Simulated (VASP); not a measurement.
## AcClO: NMR shieldings

Aim: NMR shielding tensors and field gradients of AcClO. The cell has space group P4/nmm. The start is a cell from a database of measured crystal structures.

Method: LDA; plane waves and PAW (Ac, Cl, O), in the first sound run; inputs show where later runs differ, in VASP 6.6.1.

The database entry behind the starting cell is an old determination (1949), so it need not match the best structure at ambient conditions.

## Step 1: The structure

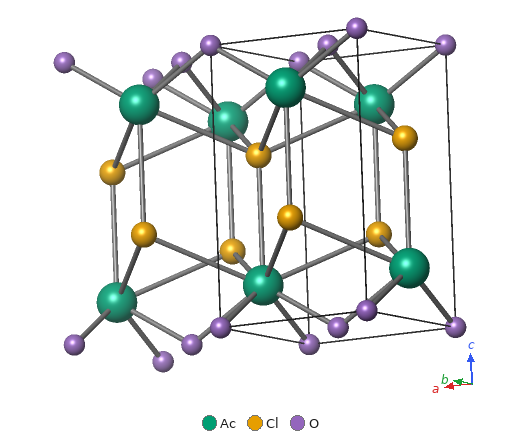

The starting structure, seen from a free direction (actinium teal, chlorine orange, oxygen purple). 2×1×1 cells are drawn. Some periodic images of atoms are drawn too.

## Step 2: Ground state

Linear response needs an insulator, so the gap is checked first.

File INCAR:

```
SYSTEM = AcClO
PREC = Accurate
ENCUT = 520
EDIFF = 1E-07
NELM = 100
ISMEAR = 0
SIGMA = 0.01
LREAL = .FALSE.
ALGO = Normal
GGA = CA
NBANDS = 30
LASPH = .TRUE.
LORBIT = 11
LWAVE = .FALSE.
LCHARG = .FALSE.
KPAR = 8
```

File POSCAR:

```
AcClO
1.0
    4.2500000000      0.0000000000      0.0000000000
    0.0000000000      4.2500000000      0.0000000000
    0.0000000000      0.0000000000      7.0800000000
Ac Cl O
2 2 2
Direct
    0.5000000000      0.0000000000      0.8200000000
    0.0000000000      0.5000000000      0.1800000000
    0.5000000000      0.0000000000      0.3600000000
    0.0000000000      0.5000000000      0.6400000000
    0.5000000000      0.5000000000      0.0000000000
    0.0000000000      0.0000000000      0.0000000000
```

File KPOINTS:

```
Automatic mesh
0
Gamma
5 5 3
0 0 0
```

PAW data sets: Ac, Cl and O (PBE family, release 64).

Started as:

```bash
$ mpirun -np 8 vasp_std
```

Output:

```text
[banner, memory and clock lines left out]
running    8 mpi-ranks, on    1 nodes
 distrk:  each k-point on    1 cores,    8 groups
 distr:  one band on    1 cores,    1 groups

 POSCAR found type information on POSCAR AcClO
 POSCAR found :  3 types and       6 ions
|                                                                             |
|           W    W    AA    RRRRR   N    N  II  N    N   GGGG   !!!           |
|           W    W   A  A   R    R  NN   N  II  NN   N  G    G  !!!           |
|           W    W  A    A  R    R  N N  N  II  N N  N  G       !!!           |
|           W WW W  AAAAAA  RRRRR   N  N N  II  N  N N  G  GGG   !            |
|           WW  WW  A    A  R   R   N   NN  II  N   NN  G    G                |
|           W    W  A    A  R    R  N    N  II  N    N   GGGG   !!!           |
|                                                                             |
|     For optimal performance we recommend to set                             |
|       NCORE = 2 up to number-of-cores-per-socket                            |
|     NCORE specifies how many cores store one orbital (NPAR=cpu/NCORE).      |
|     This setting can greatly improve the performance of VASP for DFT.       |
|     The default, NCORE=1 might be grossly inefficient on modern             |
|     multi-core architectures or massively parallel machines. Do your        |
|     Unfortunately you need to use the default for GW and RPA                |
|     calculations (for HF NCORE is supported but not extensively tested      |
|     yet).                                                                   |
|                                                                             |

|                                                                             |
|               ----> ADVICE to this user running VASP <----                  |
|                                                                             |
|     You enforced a specific xc type in the INCAR file but a different       |
|     [... a line on the potential file left out ...]
|     I HOPE YOU KNOW WHAT YOU ARE DOING!                                     |
|                                                                             |

 LDA part: xc-table for (Slater(with rela. corr.)+CA(PZ))
 , standard interpolation
 POSCAR, INCAR and KPOINTS ok, starting setup
 FFT: planning ... GRIDC
 FFT: planning ... GRID_SOFT
 FFT: planning ... GRID
 WAVECAR not read
 entering main loop
       N       E                     dE             d eps       ncg     rms          rms(c)
DAV:   1     0.600899552372E+03    0.60090E+03   -0.19621E+04   720   0.150E+03
DAV:   2     0.633777183991E+02   -0.53752E+03   -0.52655E+03   904   0.405E+02
DAV:   3    -0.440239688429E+02   -0.10740E+03   -0.10517E+03  1144   0.167E+02
DAV:   4    -0.503339288728E+02   -0.63100E+01   -0.62704E+01  1136   0.457E+01
DAV:   5    -0.506361904452E+02   -0.30226E+00   -0.30131E+00  1282   0.910E+00    0.271E+01
DAV:   6    -0.449571393007E+02    0.56791E+01   -0.30195E+01   852   0.303E+01    0.197E+01
DAV:   7    -0.450125319155E+02   -0.55393E-01   -0.50860E+00  1024   0.131E+01    0.962E+00
DAV:   8    -0.449338236234E+02    0.78708E-01   -0.10376E+00   984   0.562E+00    0.180E+00
DAV:   9    -0.448897115851E+02    0.44112E-01   -0.26566E-01  1072   0.346E+00    0.396E-01
DAV:  10    -0.448933386075E+02   -0.36270E-02   -0.44935E-02   992   0.116E+00    0.291E-01
DAV:  11    -0.448928642102E+02    0.47440E-03   -0.31883E-03  1224   0.350E-01    0.172E-01
DAV:  12    -0.448927404418E+02    0.12377E-03   -0.31178E-03   880   0.296E-01    0.604E-02
DAV:  13    -0.448926876804E+02    0.52761E-04   -0.37512E-04   992   0.137E-01    0.279E-02
DAV:  14    -0.448926881252E+02   -0.44475E-06   -0.85749E-05   888   0.457E-02    0.924E-03
DAV:  15    -0.448926882238E+02   -0.98609E-07   -0.23316E-05  1024   0.288E-02    0.657E-03
DAV:  16    -0.448926877169E+02    0.50693E-06   -0.98783E-06   984   0.186E-02    0.303E-03
DAV:  17    -0.448926875298E+02    0.18707E-06   -0.17935E-06   896   0.913E-03    0.104E-03
DAV:  18    -0.448926875494E+02   -0.19588E-07   -0.37977E-07   768   0.353E-03
   1 F= -.44892688E+02 E0= -.44892688E+02  d E =-.591597E-17
```

Run time: 15 s. Hardware: 8 MPI ranks of AMD EPYC 7R43, shared host; peak memory 1.6 GiB; 1.9 min of CPU time.

Lines that name or quote the potential files are left out of all logs, and their timing lines are given in words.

From OUTCAR (step 2):

```text
ion  position               nearest neighbor table
   1  0.500  0.000  0.820-   5 2.48   6 2.48   5 2.48   6 2.48
   2  0.000  0.500  0.180-   5 2.48   6 2.48   6 2.48   5 2.48
   3  0.500  0.000  0.360-
   4  0.000  0.500  0.640-
   5  0.500  0.500  0.000-   1 2.48   2 2.48   1 2.48   2 2.48
   6  0.000  0.000  0.000-   1 2.48   2 2.48   2 2.48   1 2.48

  LATTYP: Found a simple tetragonal cell.
 ALAT       =     4.2500000000
 C/A-ratio  =     1.6658823529

 Subroutine GETGRP returns: Found 16 space group operations
 (whereof  8 operations were pure point group operations)

The static configuration has the point symmetry D_2d.
 The point group associated with its full space group is D_4h.

 Found     12 irreducible k-points:

   k-points           NKPTS =     12   k-points in BZ     NKDIM =     12   number of bands    NBANDS=     30

   dimension x,y,z NGX =    32 NGY =   32 NGZ =   54
   dimension x,y,z NGXF=    64 NGYF=   64 NGZF=  108

   ENCUT  =  520.0 eV  38.22 Ry    6.18 a.u.   7.90  7.90 13.16*2*pi/ulx,y,z

   NELECT =      48.0000    total number of electrons

 k-points in reciprocal lattice and weights: Automatic mesh
   0.00000000  0.00000000  0.00000000       0.013
   0.20000000  0.00000000  0.00000000       0.053
   0.40000000  0.00000000  0.00000000       0.053
   0.20000000  0.20000000  0.00000000       0.053
   0.40000000  0.20000000  0.00000000       0.107
   0.40000000  0.40000000  0.00000000       0.053
   0.00000000  0.00000000  0.33333333       0.027
   0.20000000  0.00000000  0.33333333       0.107
   0.40000000  0.00000000  0.33333333       0.107
   0.20000000  0.20000000  0.33333333       0.107
   0.40000000  0.20000000  0.33333333       0.213
   0.40000000  0.40000000  0.33333333       0.107

 average (electrostatic) potential at core
       1 -70.2822       2 -70.2822       3 -90.5066       4 -90.5066       5 -68.5311
       6 -68.5311

 E-fermi :   3.5795

 k-point     1 :       0.0000    0.0000    0.0000
  band No.  band energies     occupation
    ...
     20       2.3523      2.00000
     21       2.3523      2.00000
     22       3.0810      2.00000
     23       3.5051      2.00000
     24       3.5051      2.00000
     25       7.5908      0.00000
     26       8.2025      0.00000
     27       9.0930      0.00000
     28       9.4560      0.00000
     29       9.6510      0.00000
    ...

 k-point     2 :       0.2000    0.0000    0.0000
  band No.  band energies     occupation
    ...
     20       2.2287      2.00000
     21       2.2849      2.00000
     22       2.9580      2.00000
     23       3.1967      2.00000
     24       3.2748      2.00000
     25       8.2760      0.00000
     26       9.0212      0.00000
     27       9.2795      0.00000
     28       9.6127      0.00000
     29       9.8823      0.00000
    ...

 k-point     3 :       0.4000    0.0000    0.0000
  band No.  band energies     occupation
    ...
     20       2.3074      2.00000
     21       2.3424      2.00000
     22       2.7393      2.00000
     23       2.8796      2.00000
     24       3.2314      2.00000
     25       8.9389      0.00000
     26       9.1050      0.00000
     27       9.3942      0.00000
     28       9.5797      0.00000
     29       9.9867      0.00000
    ...

  Total       -3.6961677     -3.6961677     -3.3079501      0.0000000      0.0000000      0.0000000
  in kB      -46.3074782    -46.3074782    -41.4436894      0.0000000      0.0000000      0.0000000
  external PRESSURE =     -44.6862153 kB  Pullay stress =       0.0000000 kB

  energy-cutoff  :      520.00
  volume of cell :      127.88
      direct lattice vectors                 reciprocal lattice vectors
     4.250000000  0.000000000  0.000000000     0.235294118  0.000000000  0.000000000
     0.000000000  4.250000000  0.000000000     0.000000000  0.235294118  0.000000000
     0.000000000  0.000000000  7.080000000     0.000000000  0.000000000  0.141242938

 POSITION                                       TOTAL-FORCE (eV/Angst)
 -----------------------------------------------------------------------------------
      2.12500      0.00000      5.80560         0.000000      0.000000      0.498508
      0.00000      2.12500      1.27440         0.000000     -0.000000     -0.498508
      2.12500      0.00000      2.54880        -0.000000      0.000000      0.220454
      0.00000      2.12500      4.53120         0.000000     -0.000000     -0.220454
      2.12500      2.12500      0.00000        -0.000000      0.000000      0.000000
      0.00000      0.00000      0.00000         0.000000     -0.000000      0.000000
 -----------------------------------------------------------------------------------
    total drift:                                0.000000     -0.000000     -0.000000

  FREE ENERGIE OF THE ION-ELECTRON SYSTEM (eV)
  ---------------------------------------------------
  free  energy   TOTEN  =       -44.8926875494 eV

  energy  without entropy=      -44.8926875494  energy(sigma->0) =      -44.89268755

 total charge
# of ion       s       p       d       f       tot
--------------------------------------------------
    1        2.050   5.644   0.516   0.182   8.393
    2        2.050   5.644   0.516   0.182   8.393
    3        1.577   3.504   0.000   0.000   5.081
    4        1.577   3.504   0.000   0.000   5.081
    5        1.551   3.445   0.000   0.000   4.996
    6        1.551   3.445   0.000   0.000   4.996
--------------------------------------------------
tot         10.357  25.185   1.032   0.365  36.939

[... 3 further parts left out ...]
```

The gap is read on the k-mesh alone, so it is an upper bound where the band edges lie off the mesh. The PAW data sets were made with PBE, a small mismatch for LDA.

A gap read on the k-mesh alone can miss the band edges.

Numbers from this step:

- free energy (TOTEN): -44.89 eV
- Fermi energy: 3.579 eV
- pressure: -4.469 GPa
- gap on the k-mesh: 4.067 eV
- least direct gap on the k-mesh: 4.086 eV

The cell has a gap of 4.07 eV on this mesh and a pressure of -4.5 GPa, which holds the misfit of the given cell and coordinates with this functional, and any error of cutoff, mesh and data sets. Spin-orbit coupling is left out, which can shift or reorder these edges. Forces of up to 0.50 eV/Å remain in these settings, with PBE data sets under LDA.

(Continued in part 2 of 3.)

[Lines on the potential files, build, host, timing and source positions are cut from VASP's logs without a mark.]

[Logs are printed without paths, hosts, clocks, repeated set-up lines and the standing remarks that a program may print on its own settings, such as how far it seeks lower states.]

[Hosts, paths, dates, database ids (printed as entryN), source tags and the programs' standing remarks are cut or masked in the printed files.]
